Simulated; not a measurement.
# How much light Si reflects

Si (space group Fd3̄m, No. 227), with a = 5.427 Å. The run used PBE, for independent particles, on a mesh of 8 × 8 × 8 k-points, with Gaussian lines of 0.17 eV full width. The curve follows from the dielectric function.

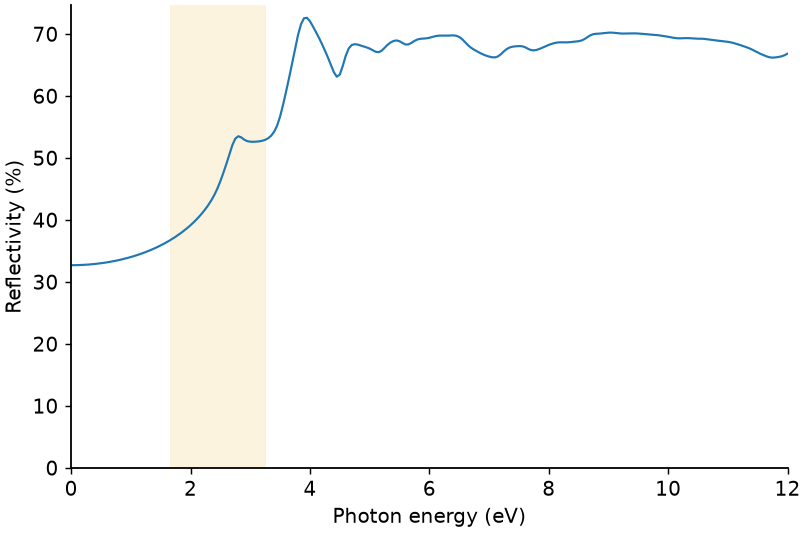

At normal incidence a surface in air reflects 39.2 % of light of 2.0 eV. Visible light is shaded.

Weak waves in the curves can still stem from the k-mesh. The attraction between electron and hole is left out; it would move strength to lower energies. Local fields are left out too. The smallest gap of all, 0.61 eV on the mesh, is indirect; the weak absorption that sets in there needs phonons and is missing here. PBE as a rule gives too small gaps, so direct absorption probably starts at a higher energy in the real crystal.

The crystal structure behind this run, an ordinary form of Si, was measured under non-ambient conditions.

Unless a measurement is named, the values are calculated.

Cost of the run (SCF and optical response, PBE, Si, 2 atoms, k-mesh 8×8×8, cutoff 420 eV, dense mesh 8×8×8): 5.7 s of wall time on 4 threads of Intel Xeon at 2.50GHz (Skylake/Cascade Lake), shared host.
